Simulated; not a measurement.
System: Se.

```
Se
1.0
     3.88549    0.00000    0.00000
    -1.94275    3.36494    0.00000
     0.00000    0.00000    5.13970
Se
3
Direct
  0.26108 0.00000 0.33333
  0.00000 0.26108 0.66667
  0.73892 0.73892 0.00000
```

Space group P3₁21.

Method: DFT PBEsol+D3(BJ), scalar-relativistic, plane waves, PAW.

> Predict the valence pseudo-density and electron localisation function between the atoms.

Se–Se (2.45 Å): ρ at the midpoint is about 0.57 e/Å³; the ELF peaks at about 0.70 between the atoms.

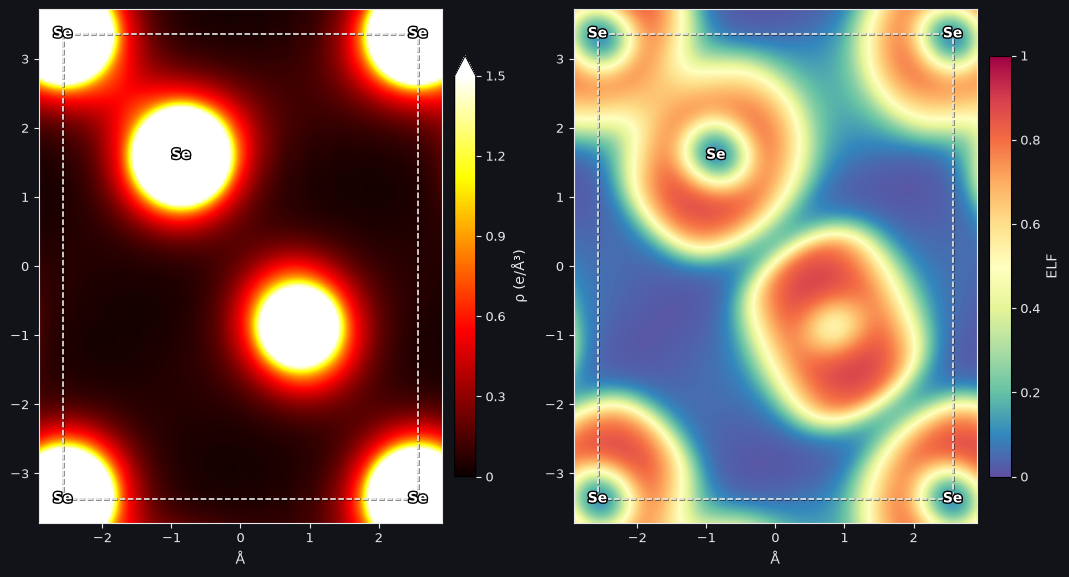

Computed valence pseudo-density and electron localisation function on the (110) plane of the conventional cell, in this order. Atoms just off the plane (Se, 0.4 Å away) can leave unmarked features too.

Time and hardware: the PBEsol+D3(BJ) cell relaxation behind this needed 47 s (wall time) on one thread of Intel Xeon 6975P-C (Granite Rapids). Shared host; development build.
